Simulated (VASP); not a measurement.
## TiSi2: energy above the fitted minimum against volume, fitted and tested on a withheld row

System: TiSi2, 2 Ti and 4 Si in the cell, space group Fddd. From the study “A VASP study of TiSi2 (PBE + D3): structure first, properties next”.

Method: Birch-Murnaghan fit, PBE with D3; plane waves and PAW (VASP 6.6.1). The k-sampling is coarse for a metal, so the Fermi level, pressures and the shape of the cell carry errors. No search among competing phases was made, and a listed structure need not be the one stable at ambient conditions. All values are for a static lattice at zero temperature.

Computed values, one withheld:

| volume (Å³/atom) | energy above the fitted minimum (eV/atom) |
| --- | --- |
| 12.835 | 0.02890 |
| 13.108 | 0.01280 |
| 13.381 | 0.00342 |
| 13.654 | 0.00003 |
| 13.927 | 0.00202 |
| 14.2 | 0.00884 |
| 14.473 | ? |

Q: What energy above the fitted minimum should the row at volume = 14.473 Å³/atom hold? Fit a suitable law to the other rows.

**Law.** Energy against volume follows the Birch–Murnaghan form, which is a polynomial in the Eulerian strain: third order, a cubic in t = (V/13.654)^(−2/3) − 1. In symbols, E = c0 + c1 t + c2 t² + c3 t³, with energy above the fitted minimum in eV/atom.

**Fit.** Least squares on 6 rows gives c0 = 2.9468e-5, c1 = 0.0448449, c2 = 15.067 and c3 = 3.70502.

| volume (Å³/atom) | t | computed | fit | computed − fit |
| --- | --- | --- | --- | --- |
| 12.835 | 0.0421 | 0.02890 | 0.028899 | 0.000001 |
| 13.108 | 0.02758 | 0.01280 | 0.012805 | -0.000005 |
| 13.381 | 0.013556 | 0.00342 | 0.003415 | 0.000005 |
| 13.654 | 0 | 0.00003 | 0.000029 | 0.000001 |
| 13.927 | -0.013111 | 0.00202 | 0.002023 | -0.000003 |
| 14.2 | -0.025801 | 0.00884 | 0.008839 | 0.000001 |

The slope vanishes at t = -0.001489, so the minimum lies at V = 13.654 × (1 + t)^(−3/2) = 13.68 Å³/atom. There B = V d²E/dV² = (4/9)(1 + t)² (d²E/dt²) / V = 156 GPa.

**Prediction.** At volume = 14.473 Å³/atom, t = -0.03809, so the law predicts 0.019977 eV/atom. The computed value is 0.01997 eV/atom, within one unit of its last digit of the prediction. The row lies beyond the fitted rows, so this is an extrapolation. The miss is of the size of the rounding of the printed values.

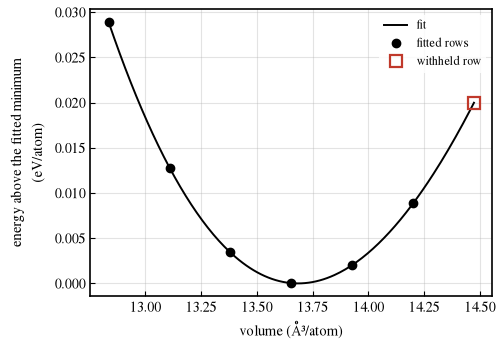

The rows, the fitted law and the withheld row.

Measured cost of this study's runs, whether or not they are used above (VASP, PBE with dispersion, TiSi2, 6 atoms, cutoff 400 eV), all on 2 MPI ranks of Intel Xeon Platinum 8488C (Sapphire Rapids), shared host:

| run | k-mesh | runs | wall time |
| --- | --- | --- | --- |
| cell relaxation | 6×6×6 | 2 | 50 s to 2.9 min each |
| SCF | 6×6×6 | 8 | 43 to 57 s each |
| SCF and bands | 6×6×6 | 1 | 3 min |
| SCF and DOS | 9×9×9 | 1 | 2.5 min |
| SCF and field gradients | 6×6×6 | 1 | 51 s |

[Hosts, paths, dates, database ids (printed as entryN), source tags and the programs' standing remarks are cut or masked in the printed files.]

[A measured line is paired with the nearest computed mode of its activity, which favours agreement.]

[In band tables of VASP the shares of atoms and orbitals are scaled to a sum of 1 inside the atoms' spheres.]
